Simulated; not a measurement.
**Charge state +1 of Ti_i (4-fold void) in TiO2 (I4_1/amd)**

Aim: the structure, spin and electronic states of Ti_i (4-fold void) in TiO2 (I4_1/amd) with charge +1. The model is a cell of 96 host atoms with 1 Ti put in.

Program: an electronic-structure code. Level of theory: plane-wave PAW DFT, r2SCAN; relaxation and single points of a defect supercell at fixed charge in a uniform background. Results are calculated unless marked as measured.

### Step 1. Set-up

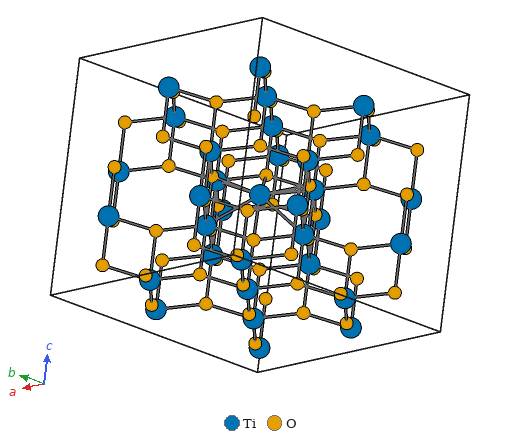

The cell as given, from a free direction (titanium blue, oxygen orange).

The cell holds 97 atoms: 33 Ti and 64 O. Cell: a = 10.684 Å, b = 10.684 Å, c = 9.593 Å, α = 90.0°, β = 90.0°, γ = 90.0°. It derives from TiO2 (space group I4_1/amd). Nearest the centre at fractional (0.525, 0.475, 0.410): Ti97 at 0.00 Å, O85 at 1.98 Å, O66 at 1.98 Å, O81 at 1.98 Å, O12 at 1.98 Å, Ti77 at 2.46 Å, Ti8 at 2.46 Å, Ti75 at 2.57 Å. The cell carries charge +1.

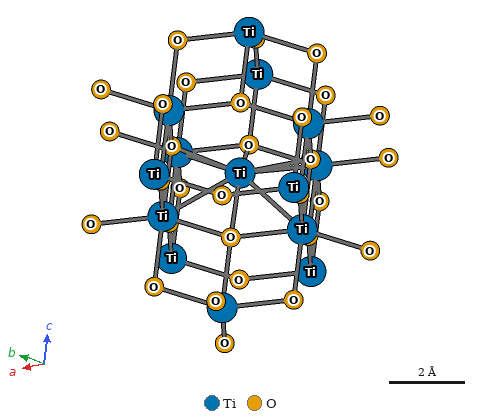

The atoms within 5 Å of the centre.

Known beforehand: the electronic dielectric constant, (6.86, 6.86, 6.30), and the static one, (65.68, 65.68, 30.22), computed on the host (DFPT, PBEsol, on the r2SCAN cell), and a cell off the functional's own equilibrium shifts the ionic part.

The cell's shortest repeat is 9.6 Å.

The total moment is held at 1 μB.

### Step 2. Geometry, r2SCAN

Each atom starts 0.05 Å or so off its site in a random direction: a symmetric start keeps its symmetry, and would miss off-centre moves and Jahn–Teller distortions. Forces are taken at one point at (¼, ¼, ¼). The cell holds 1 electron fewer than the neutral one, with a uniform background that keeps it neutral on the whole. The electron count is odd, so at least one spin is unpaired; this run locks the moment at 1 μB.

File qp1_M1.relax/input.yaml:

```yaml
crystal:
  lattice:
    - [3.77722781, 3.77722781, 0.0]
    - [-3.77722781, 3.77722781, 0.0]
    - [0.0, 0.0, 9.59309384]
  atoms:
    - { symbol: Ti, position: [0.0, 0.0, 0.0] }
    - { symbol: Ti, position: [0.0, 0.5, 0.5] }
    - { symbol: Ti, position: [0.5, 0.0, 0.5] }
    - { symbol: Ti, position: [0.5, 0.5, 0.0] }
    - { symbol: Ti, position: [0.25, 0.25, 0.25] }
    - { symbol: Ti, position: [0.25, 0.75, 0.75] }
    - { symbol: Ti, position: [0.75, 0.25, 0.75] }
    - { symbol: Ti, position: [0.75, 0.75, 0.25] }
    - { symbol: O, position: [0.25, 0.25, 0.45716038] }
    - { symbol: O, position: [0.25, 0.75, 0.95716038] }
    - { symbol: O, position: [0.75, 0.25, 0.95716038] }
    - { symbol: O, position: [0.75, 0.75, 0.45716038] }
    - { symbol: O, position: [0.0, 0.0, 0.20716038] }
    - { symbol: O, position: [0.0, 0.5, 0.70716038] }
    - { symbol: O, position: [0.5, 0.0, 0.70716038] }
    - { symbol: O, position: [0.5, 0.5, 0.20716038] }
    - { symbol: O, position: [0.25, 0.25, 0.04283962] }
    - { symbol: O, position: [0.25, 0.75, 0.54283962] }
    - { symbol: O, position: [0.75, 0.25, 0.54283962] }
    - { symbol: O, position: [0.75, 0.75, 0.04283962] }
    - { symbol: O, position: [0.0, 0.0, 0.79283962] }
    - { symbol: O, position: [0.0, 0.5, 0.29283962] }
    - { symbol: O, position: [0.5, 0.0, 0.29283962] }
    - { symbol: O, position: [0.5, 0.5, 0.79283962] }
  supercell: [2, 2, 1]
  defects:
    - { interstitial: { symbol: Ti, position: [0.525047, 0.474953, 0.409533] } }
total_charge: 1
basis:
  ecutwfc: 500
  xc_grid: 2
hamiltonian:
  xc: r2scan
  pseudopotentials: { kind: paw, paw: { folder: soft_1 } }
kpoints:
  mp_grid: { grid: [1, 1, 1], shift: [0.25, 0.25, 0.25] }
magnetization:
  spin_polarized: true
  initial_magnetization: 1
  spin_locking: { lock_magnetization: hard }
scf:
  occupations: { method: fixed }
  max_iter: 80
output:
  forces: true
  charged_corrections: { epsilon: [6.86, 6.86, 6.3], static_epsilon: [65.68, 65.68, 30.22] }
relax:
  f_tol: 0.02
  max_steps: 80
  random_displacement: { amplitude: 0.05, seed: 8090 }
checkpoint:
  write: "../qp1_M1.relax.run"
  compress: false
  write_wavefunctions: true
  write_every: 100000
```

Command:

```bash
dft run input.yaml --threads 32 --pin off --max-ram 56524MiB --backend cuda --events-out ev --progress --plain --runs-dir out --max-vram 78GiB
```

What it wrote:

```text
Warning: This run holds its total moment fixed (magnetization.spin_locking.lock_magnetization: hard) and mixes its density by anderson or broyden (scf.mixing.algorithm, typed or taken by auto). Slabs  [...]
Engine: dft, aarch64-unknown-linux-gnu
[...]
Pseudopotential: Ti, paw, valence charge 12, recommended cutoff 500 eV (meta_gga), soft_1/Ti.paw
Pseudopotential: O, paw, valence charge 6, recommended cutoff 500 eV (meta_gga), soft_1/O.paw
Functional definition: r2SCAN
[...]
Crystal: 97 atoms, lattice volume = 1094.952 Å³
Basis set: ecut = 500 eV, 27819 PW (Γ), exchange–correlation on 160×160×144 points (8 copies of the dense FFT grid, shifted against one another)
Bands: 487, of which v1, the nominal top of the filled ones, is band 390 counted from 1 (389 counted from 0)
[...]
spin=Collinear: Resta preconditioning applied to the charge; magnetization (m = ρ↑ − ρ↓) channel mixes plain (no charge-response kernel on spin).
SCF iter   2: F=—  HF=-119192.998995 eV  |F-HF|=—  |Δ(HF+E_count)|=    9.16e0  Δρ=2.32e-2 (↑2.32e-2 ↓2.27e-2)  dr2=2.86e1  dr2_τ=3.82e-1  dr2_m=5.99e-2  M=1.000 μB ∫|m|=1.140 μB  β_m=1.20  ethr=3.10e- [...]
[...]
SCF iter  13: F=-119193.924753 eV  HF=-119193.924749 eV  |F-HF|=3.80e-6  |Δ(HF+E_count)|=   1.99e-5  Δρ=1.71e-5 (↑1.69e-5 ↓1.71e-5)  dr2=7.49e-6  dr2_τ=1.43e-7  dr2_m=5.50e-8  M=1.000 μB ∫|m|=1.166 μB [...]
SCF 1 converged in 13 iterations: F = -119193.924753 eV  dr2 = 7.49e-6
[...]
relax step   1: F+E_penalty+E_count = -119193.92475273 eV  Δ(F+E_penalty+E_count) = +0.000e0 eV  max|allowed force component| = 4.263e0 eV/Å  Δτ_max = 0.0000 Å  (13 SCF iters, dr2 threshold 1.00e-5 eV [...]
[...]
relax step   9: F+E_penalty+E_count = -119198.35283693 eV  Δ(F+E_penalty+E_count) = -6.551e-4 eV  max|allowed force component| = 1.539e-2 eV/Å  Δτ_max = 0.0058 Å  (10 SCF iters, accepted)
[...]
SCF converged after 2 iterations
[...]
```

It took 15 s on 1 × NVIDIA GB200 with 32 threads of Arm Neoverse V2, shared host; peak memory 3.1 GiB; 52 s of CPU time.

Step by step:

```
step  energy less that of the first step (eV)  largest force component (eV/Å)
   1                                   0.0000                          4.2628
   2                                  -2.8834                          1.5282
   3                                  -3.8634                          0.7734
   4                                  -4.2276                          0.5623
   5                                  -4.3054                          0.8228
   6                                  -4.4090                          0.2236
   7                                  -4.4252                          0.0822
   8                                  -4.4274                          0.0380
   9                                  -4.4281                          0.0154
```

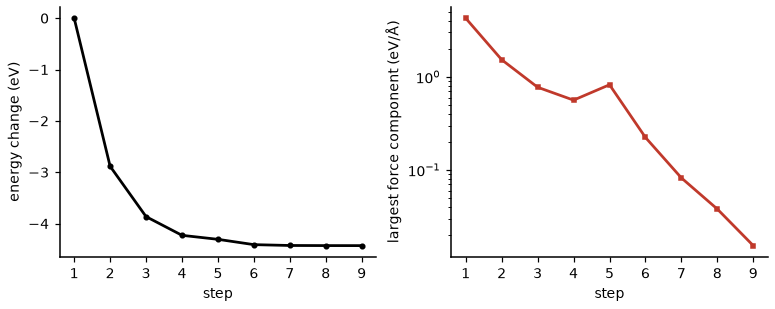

Energy and largest force along the relaxation.

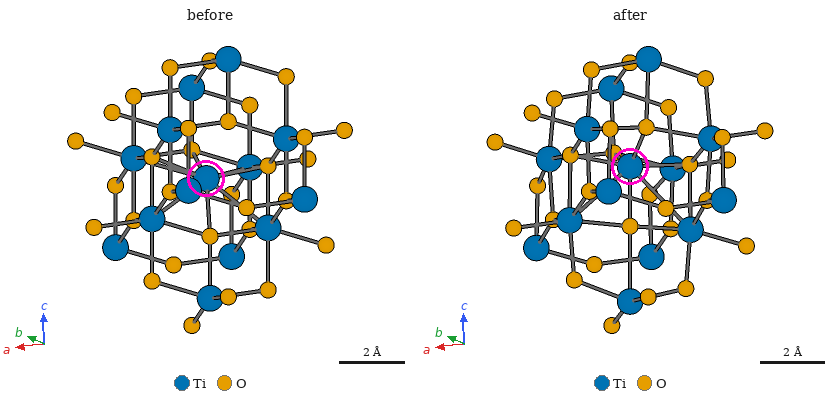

Before and after: the atoms that start within 5 Å of the centre. Ti97, which moves most, is ringed if it is among them.

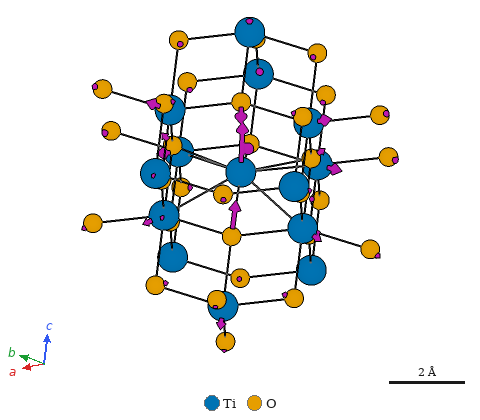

Displacements in the relaxation from the typed sites near the centre, exaggerated, the mean shift taken out; the longest in the cell stands for 0.49 Å.

The atoms that moved most (Å, from the sites as typed, ahead of the random displacement, the mean shift of all atoms taken out):

```csv
atom,dx,dy,dz,length
Ti97,-0.375,-0.002,0.313,0.488
O85,0.002,-0.001,0.316,0.316
O43,0.192,0.001,-0.117,0.225
O66,-0.183,0.000,-0.117,0.218
Ti75,0.111,0.145,0.008,0.182
Ti50,0.110,-0.144,0.008,0.182
Ti74,-0.103,0.145,0.009,0.177
Ti27,-0.102,-0.144,0.009,0.177
```

The largest force component ends at 0.0154 eV/Å, within the tolerance of 0.02 eV/Å. The energy fell by 4.43 eV, counted from the randomly displaced start.

Neighbours of Ti97 at the end:

```csv
atom,distance (Å)
O43,1.901
O66,1.901
O85,1.938
O12,1.971
O81,1.972
Ti8,2.747
Ti77,2.750
Ti27,2.902
Ti50,2.902
Ti75,2.905
Ti74,2.905
```

### Step 3. Single point on the relaxed structure

Defect states can disperse in a cell of this size, so the energy is taken again at a 2×2×2 shifted mesh, on the relaxed structure. This run also reports how far each state near the gap is spread, and the spin density at the nuclei.

The sampling is now a 2×2×2 shifted mesh.

File qp1_M1.point/input.yaml:

```yaml
crystal:
  checkpoint: "../qp1_M1.relax.run"
  host: checkpoint
total_charge: 1
basis:
  ecutwfc: 500
  xc_grid: 2
hamiltonian:
  xc: r2scan
  pseudopotentials: { kind: paw, paw: { folder: soft_1 } }
kpoints:
  mp_grid: { grid: [2, 2, 2], shift: [0.5, 0.5, 0.5] }
magnetization:
  spin_polarized: true
  initial_magnetization: 1
  spin_locking: { lock_magnetization: hard }
scf:
  occupations: { method: fermi_dirac, width: 0.01 }
  max_iter: 80
output:
  forces: true
  eigenvalues: true
  charged_corrections:
    epsilon: [6.86, 6.86, 6.3]
    static_epsilon: [65.68, 65.68, 30.22]
    defect_position: [0.525047, 0.474953, 0.409533]
  eigenstates: { localisation: true }
  populations: true
  efg: {}
  band_densities: [{ bands: [v1, v1] }, { bands: [c1, c1] }]
  write_density: true
  write_potential: true
  volumetric_format: npy
  elf: true
checkpoint:
  read: "../qp1_M1.relax.run"
  write: "../qp1_M1.point.run"
  compress: false
  write_wavefunctions: false
  write_every: 100000
```

What it wrote:

```text
[...]
crystal.checkpoint: the structure is that of <dir>, a `relax` run, at its step 9: its result, under r2scan at a charge of 1 e; 97 atoms read, 0 with a starting moment; crystal.structure_sha256 for thi [...]
[...]
Crystal: 97 atoms, lattice volume = 1094.952 Å³
Basis set: ecut = 500 eV, 27819 PW (Γ), exchange–correlation on 160×160×144 points (8 copies of the dense FFT grid, shifted against one another)
Bands: 487, of which v1, the nominal top of the filled ones, is band 390 counted from 1 (389 counted from 0)
[...]
k-points: 4 of 8 (time reversal used)
[...]
SCF iter   1: F=—  HF=-119198.302103 eV  |F-HF|=—  |Δ(HF+E_count)|=         —  Δρ=7.16e-4 (↑4.12e-4 ↓7.16e-4)  dr2=7.46e-3  dr2_τ=1.75e-4  dr2_m=2.47e-3  M=1.000 μB ∫|m|=3.080 μB  β_m=1.20  ethr=9.86e [...]
[...]
SCF 1 converged in 12 iterations: F = -119198.310193 eV  dr2 = 2.01e-8
[...]
SCF converged after 12 iterations
[...]
--- Löwdin populations: 97 sites ---
[...]
spilling = 0.003211 (of n_electrons = 779.000000)
--- Band densities, each state counted as filled ---
[...]
```

The job ended after 14 s (1 × NVIDIA GB200 with 32 threads; peak memory 3.9 GiB).

Under r2SCAN at a 2×2×2 shifted mesh the largest force component on this structure is 0.07 eV/Å.

States next to the filling edge at the first k-point, on the run's own zero (eigenstates.tsv). The participation number counts the atoms that a state is spread over, of 97; bands count from 0.

```
spin  band  energy (eV)  occupation  participation  largest share on  share
down   383        6.812        1.00           34.6               O85   0.07
down   384        6.828        1.00           39.7               O61   0.05
down   385        6.862        1.00           37.2               O17   0.06
down   386        6.954        1.00           24.9               O21   0.07
down   387        7.006        1.00           34.5               O47   0.05
down   388        9.987        1.00           28.0              Ti76   0.05
down   389       10.173        0.00           32.4              Ti74   0.05
down   390       10.350        0.00           30.9               Ti4   0.06
down   391       10.466        0.00           15.5               Ti8   0.14
down   392       10.492        0.00           24.0              Ti73   0.12
down   393       10.531        0.00           27.5              Ti31   0.06
  up   384        6.824        1.00           38.4               O61   0.05
  up   385        6.856        1.00           37.6               O17   0.05
  up   386        6.948        1.00           25.4               O21   0.07
  up   387        7.004        1.00           33.5               O47   0.05
  up   388        9.656        1.00            5.6              Ti97   0.32
  up   389        9.958        1.00           22.9              Ti97   0.11
  up   390       10.138        0.00           29.4              Ti31   0.05
  up   391       10.350        0.00           26.9              Ti97   0.09
  up   392       10.407        0.00           29.2              Ti80   0.08
  up   393       10.558        0.00           31.9              Ti73   0.07
  up   394       10.590        0.00           40.6              Ti56   0.04
```

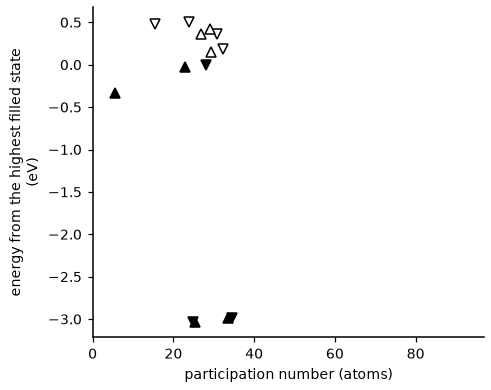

States next to the filling edge at the first k-point: energy against spread. Filled marks are occupied, open marks empty; triangles up and down are the spins.

Under r2SCAN at the first k-point of a 2×2×2 shifted mesh, the highest filled state is spin down, spread over 28 of 97 atoms, and the lowest empty one, 0.15 eV above it, is spin up, spread over 29 of 97 atoms.

The largest moments in the atoms' spheres: Ti97 0.38, Ti8 0.16, Ti77 0.15, Ti27 0.06, Ti50 0.06, Ti74 0.05 μB.

From the caveats of place-levels on the r2SCAN run of this state at a 2×2×2 shifted mesh, each cut to its opening words:

- charge +1 (1 μB): it parts from the run at its places by a charge that spreads by about 4.8 Å along one vector (1.9 Å or more is wide), by its potential at epsilon [6.86, 6.86, [...]
- charge +1 (1 μB): a band-filling correction moves a carrier to the host's band edge, which changes its energy by -0.659 eV
- charge +1 (1 μB): its displacements don't fall off away from the defect: farther atoms stand 0.019 Å off the host's places
- charge +1 (1 μB): flagged: stability check not made

### Step 4. Summary of results

| Item | Value |
| --- | --- |
| charge | +1 |
| total moment | 1.00 μB, locked in the input |
| energy gained in the first finished relaxation of this state as set up | 4.43 eV, from the start as set up |
| largest displacement from the places given at the start | 0.49 Å |
| neighbours of Ti97 | O 1.90, O 1.90, O 1.94, O 1.97, O 1.97, Ti 2.75, Ti 2.75 Å |
| highest filled state at the first k-point | spin down, spread over 28 of 97 atoms |
| lowest empty state at the first k-point | 0.15 eV above it, spin up, spread over 29 of 97 atoms |
| largest moment in an atom's sphere | 0.38 μB on Ti97 |

At charge +1 the cell relaxes by 4.43 eV from its start (a figure that depends in part on that start) in its first finished relaxation; after the last one (r2SCAN) atoms stand up to 0.49 Å from the places given at the start; at the first k-point the highest filled state is spread over 28 of 97 atoms and the lowest empty one lies 0.15 eV above it. place-levels (r2SCAN) holds charge +1 at 1 μB, and puts (+2/+1) at 2.56 eV (with band filling) (no change of the lowest state) and (+1/0) at 2.57 eV (with band filling) (no change of the lowest state) above the valence top, with a gap of 2.54 eV. The energy fell by 4.428 eV from the randomly displaced start; against the sites as typed, Ti97 ends farthest off, by 0.49 Å, once the mean shift is taken out. Against a neutral run at the same places, place-levels reads the difference in charge as wide (4.85 Å where it is widest against the cell, wide from 1.85 Å); the carrier so read can be that of either run. Under r2SCAN at a 2×2×2 shifted mesh, the place-levels run that reads this state adds a band-filling term of -0.66 eV, which it does where it finds carriers beyond a band edge of the host. Keep in mind: r2SCAN makes the gap too small and tends to spread out bound carriers.

[Logs are printed without paths, hosts, clocks, repeated set-up lines and the standing remarks that a program may print on its own settings, such as how far it seeks lower states.]

[Hosts, paths, dates, database ids (printed as entryN), source tags and the programs' standing remarks are cut or masked in the printed files.]

[A defect's name tells the site on which it was built; relaxed atoms can leave that site.]

[For some hosts the program warned that the k-mesh of the response run may be too coarse for force constants and the static dielectric constant; such warnings are not shown here.]
